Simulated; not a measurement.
# Single-point calculation of Cu

The run: single-point calculation of Cu (P-1, 2 atoms in the cell). Method and program: DFT r2SCAN, scalar-relativistic, plane waves, PAW, no spin polarisation.

The structure derives from a Materials Project entry. It belongs to a series of runs on one base structure; here: atom 2 moved 1.20 A. Figures and captions count atoms from 1; the log counts them from 0 in places.

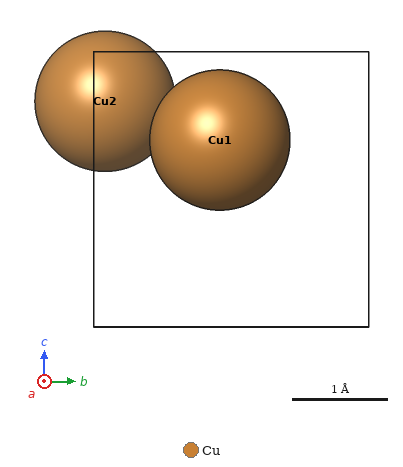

**Figure 1.** The input geometry (spheres-only view of the cell of the calculation, along the a axis; atoms are numbered from 1 in the order of the input).

## Input
```yaml
crystal:
  lattice:
    - [0.0, 0.0, -2.7386280485]
    - [0.0, -2.8953822153, 0.0]
    - [-2.8953822153, 0.0, 0.0]
  atoms:
    - { symbol: Cu, position: [0.3997448487, 0.4585855719, 0.6795423143] }
    - { symbol: Cu, position: [0.1002551513, 0.0414144281, -0.1795423143] }
basis:
  ecutwfc: 500
kpoints:
  mp_grid: { grid: [12, 12, 12] }
hamiltonian:
  xc: r2scan
scf:
  occupations: { method: gaussian, width: 0.15 }
output:
  forces: true
  stress: true
  eigenvalues: true
```

Machine: 1 thread of Intel Xeon (Sapphire Rapids), 32 GiB of memory available, shared host.

Run as:
```bash
dft run input.yaml --threads 1 --pin off --max-ram 2560MiB --backend cpu --events-out ev --progress --plain --runs-dir out
```

## Output
```
Engine: dft, x86_64-unknown-linux-gnu
Pseudopotentials: kind: paw
Pseudopotential: Cu, paw, valence charge 19, recommended cutoff 500 eV (meta_gga), Cu.paw
Functional definition: r2SCAN
  parameter k0 = 0.174
  parameter k1 = 0.065
  parameter a1 = 4.9479
  exchange = r2scan_x(k0 = k0, k1 = k1, a1 = a1)
  correlation = r2scan_c
Crystal: 2 atoms, lattice volume = 22.959 Å³
Basis set: ecut = 500 eV, 577 PW (Γ), exchange–correlation on 80×96×96 points (64 copies of the dense FFT grid, shifted against one another)
Bands: 23, of which v1, the nominal top of the filled ones, is band 19 counted from 1 (18 counted from 0)
Symmetry: 2 space group operations
Space group: P-1 (ITA 2), of the structure as read, at distance tolerance 2.8e-5 Å
k-points: 868 of 1728
Non-local potential: Cu, projectors of the file, l = 0: 3, l = 1: 2, l = 2: 3, l = 3: 1
PAW form: soft (Blöchl's): semilocal exchange-correlation on the pseudo side does not see the compensation charge
PAW frozen core: Cu, regenerated for the run's functional (the file was generated under x = pbe(κ = 0.804, μ = 0.2195149727645171), c = pbe(β = 0.06672455060314922))
PAW one-centre angular grid: Cu, 590 points (default); XC on 160 Gauss nodes
Initial density: superposition of atomic densities (neutral atoms: chi_scale 0, normalization atom), corrected by the library's trained network
Initial wavefunctions: pseudopotential atomic-orbital guess
Functional: x = r2scan, c = r2scan; τ floored in thin density (d = 2e-4 eV/Å³)
SCF iter   1: F=—  HF=-13252.768726 eV  |F-HF|=—  |Δ(HF+E_count)|=         —  Δρ=6.94e-2  dr2=5.68e-1  dr2_τ=2.85e-2  ethr=1.77e-3  ⟨swp⟩=5.3  Hψ=86539  notcnv=0
preconditioner: auto → none  [metal: Δε(μ)=0.005 eV  Ē_g=12.668 eV  σ=0.150 eV  W_gap=0.02  n_scr=6 (ndim 8)  ℏωp=36.3 eV  f_vac=0.010  D(μ)=0.53/eV (n_scr^D=0)  sad-step TF]
SCF iter   2: F=—  HF=-13252.733633 eV  |F-HF|=—  |Δ(HF+E_count)|=   3.51e-2  Δρ=1.75e-2  dr2=3.71e-2  dr2_τ=6.49e-3  ethr=1.50e-3  ⟨swp⟩=2.5  Hψ=40405  notcnv=0  defer=51
SCF iter   3: F=—  HF=-13252.702230 eV  |F-HF|=—  |Δ(HF+E_count)|=   3.14e-2  Δρ=1.27e-2  dr2=2.13e-2  dr2_τ=2.49e-4  ethr=9.75e-5  ⟨swp⟩=2.0  Hψ=40118  notcnv=0  defer=51
SCF iter   4: F=—  HF=-13252.699582 eV  |F-HF|=—  |Δ(HF+E_count)|=   2.65e-3  Δρ=2.18e-3  dr2=6.60e-4  dr2_τ=2.63e-5  ethr=5.60e-5  ⟨swp⟩=2.2  Hψ=28147  notcnv=0  defer=51
SCF iter   5: F=—  HF=-13252.699690 eV  |F-HF|=—  |Δ(HF+E_count)|=   1.07e-4  Δρ=1.47e-3  dr2=2.53e-4  dr2_τ=1.84e-6  ethr=1.74e-6  ⟨swp⟩=2.0  Hψ=29866  notcnv=0  defer=51
SCF iter   6: F=—  HF=-13252.699770 eV  |F-HF|=—  |Δ(HF+E_count)|=   8.08e-5  Δρ=2.29e-4  dr2=8.64e-6  dr2_τ=1.86e-7  ethr=6.67e-7  ⟨swp⟩=2.0  Hψ=29482  notcnv=0  defer=51
SCF iter   7: F=—  HF=-13252.699782 eV  |F-HF|=—  |Δ(HF+E_count)|=   1.11e-5  Δρ=5.09e-5  dr2=3.69e-7  dr2_τ=4.74e-9  ethr=2.27e-8  ⟨swp⟩=2.4  Hψ=29509  notcnv=0  defer=51
SCF iter   8: F=-13252.699782 eV  HF=-13252.699782 eV  |F-HF|=1.02e-8  |Δ(HF+E_count)|=   1.02e-7  Δρ=1.15e-5  dr2=2.19e-8  dr2_τ=3.95e-10  ethr=2.63e-10  ⟨swp⟩=5.4  Hψ=88163  notcnv=0
SCF 1 converged in 8 iterations: F = -13252.699782 eV  dr2 = 2.19e-8
  greatest PAW one-centre occupation: 1.002 electrons in one spin orbital (limit 2), on the Cu atom at site 1 (counted from 0), in its partial waves of l = 1
```

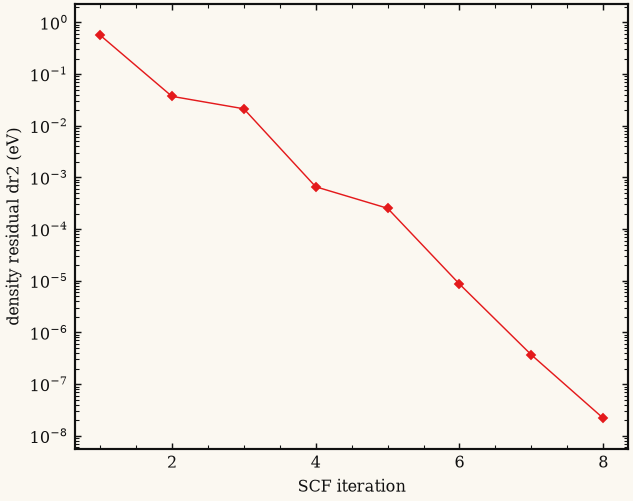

**Figure 2.** Convergence of the self-consistent field: density residual dr2 against the SCF iteration. The residual falls at every step.

```
SCF converged after 8 iterations
Free energy (F): -13252.699782 eV
Harris-Foulkes:  -13252.699782 eV  (|F-HF|=1.02e-8)
Internal energy: -13252.692970 eV  (E = F + TS)
E sigma→0 (E₀):  -13252.696376 eV
Entropy (-TS):   -0.006811 eV (-3.406 meV/atom)
Fermi energy:    17.417613 eV
--- Per-component energies (eV) ---
  E_band       = -786.868752
  E_kinetic    = 608.660070
  E_local      = -9333.449891  (includes V_loc(G=0)·N_el)
  E_nonlocal   = 826.583245
  E_hartree    = 4181.109656
  E_xc         = -169.257988
  E_vxc        = -252.207548  (∫ρ·V_xc dr)
  E_paw        = -3376.182107  (= ΣΔE_a)
  E_vpaw       = -1017.062517  (= ΣTr[D̂ρ^β])
  E_aug_tail   = 0.000294  (compensation charges beyond the density's cutoff)
  E_vtau       = 18.406216  (kinetic-family band-sum trace: ∫τ·v_τ [+ j·A + Jᵃ·Aᵃ] dr)
  E_ewald      = -5989.554032
  E_core_change = -0.602216  (= ΣΔE_core)
  E_smearing   = -0.006811  (= −TS)
  E_closure    = -0.000000  (closes the sum)
  Σ components = -13252.699782   (vs F -13252.699782, Δ=0.00e0)
--- Forces (eV/Å), atoms counted from 1 ---
  atom   1  Cu    10.84706954   -21.35134458   -20.02951723
  atom   2  Cu   -10.84706954    21.35134458    20.02951723
  max |Σ_I F_I| component: 0.00e0 eV/Å
--- Stress (GPa, compression-positive) ---
       23.823300     -60.642858     -56.540312
      -60.642858     293.510971     113.363197
      -56.540308     113.363181     122.783436
  P = ⅓ Tr σ = 146.7059 GPa (1467.059 kbar)
--- Band table (eV; the first three rows and the last of 868) ---
  k-point 0: bands = ["-100.7160", "-99.7498", "-58.5014", "-56.0116", "-55.9566", "-55.9131", "-55.4355", "-54.9083", "7.5753", "9.5095", "10.6142", "10.9506", "11.7973", "13.2502", "13.6959", "14.6579", "15.4425", "15.7121", "16.1008", "25.9342", "26.5492", "29.6439", "30.7177"]
  k-point 1: bands = ["-100.7159", "-99.7499", "-58.5014", "-56.0124", "-55.9570", "-55.9131", "-55.4357", "-54.9084", "7.6957", "9.5154", "10.6131", "10.9335", "11.8342", "13.2329", "13.6992", "14.6513", "15.4526", "15.7125", "16.0970", "25.0767", "26.1192", "30.0627", "30.7884"]
  k-point 2: bands = ["-100.7157", "-99.7499", "-58.5012", "-56.0148", "-55.9581", "-55.9130", "-55.4363", "-54.9085", "8.0443", "9.5315", "10.6113", "10.8891", "11.9387", "13.1877", "13.7104", "14.6422", "15.4763", "15.7120", "16.0888", "22.7184", "26.5944", "30.5662", "30.9970"]
  k-point 867: bands = ["-100.6204", "-99.8408", "-58.4591", "-56.4955", "-55.9790", "-55.4972", "-55.4289", "-54.9398", "10.0317", "10.1089", "10.6666", "11.5478", "13.2369", "13.8682", "14.3061", "15.3483", "15.5984", "16.1715", "20.2734", "21.0724", "22.9762", "24.5264", "25.5991"]
```

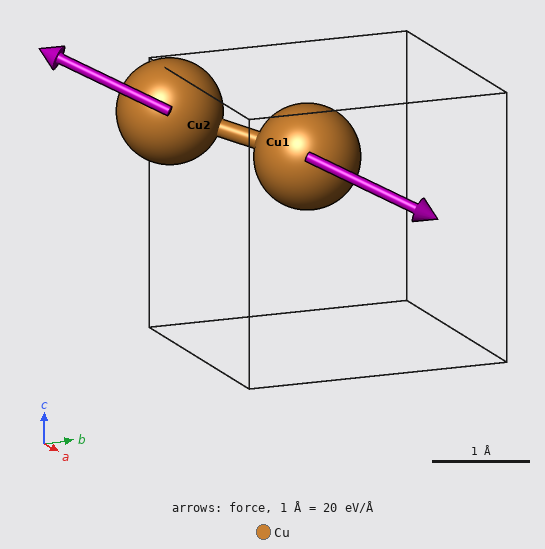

**Figure 3.** Forces on the atoms as pink arrows (ball-and-stick view of the cell of the calculation, seen slightly off an axis; atoms are numbered from 1 in the order of the input). The largest act on Cu1, Cu2 (31.22 eV/Å). The geometry is not a stationary point of this energy.

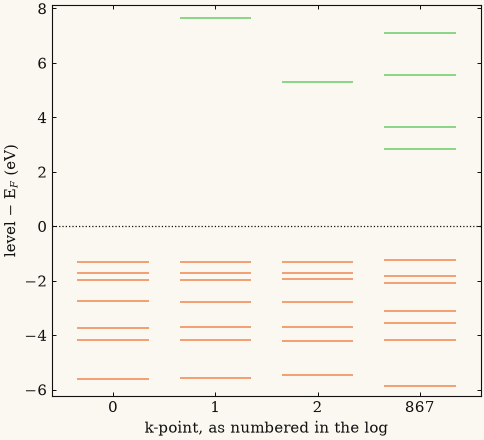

**Figure 4.** Kohn–Sham levels near the Fermi level (dotted) at the few k-points that the log prints; levels within 0.02 eV of each other stand side by side. The system is metallic on the full mesh.

## Key numbers

- outcome: converged
- space group (tolerance 0.01 Å): P-1 (2)
- electrons treated: 38
- free energy: −13252.6998 eV
- Fermi energy: 17.418 eV
- gap on the k-point mesh: none (metallic)
- pressure: 146.71 GPa
- largest force (length of the vector): 31.221 eV/Å
- wall time: 37 s
- peak memory: 0.79 GiB
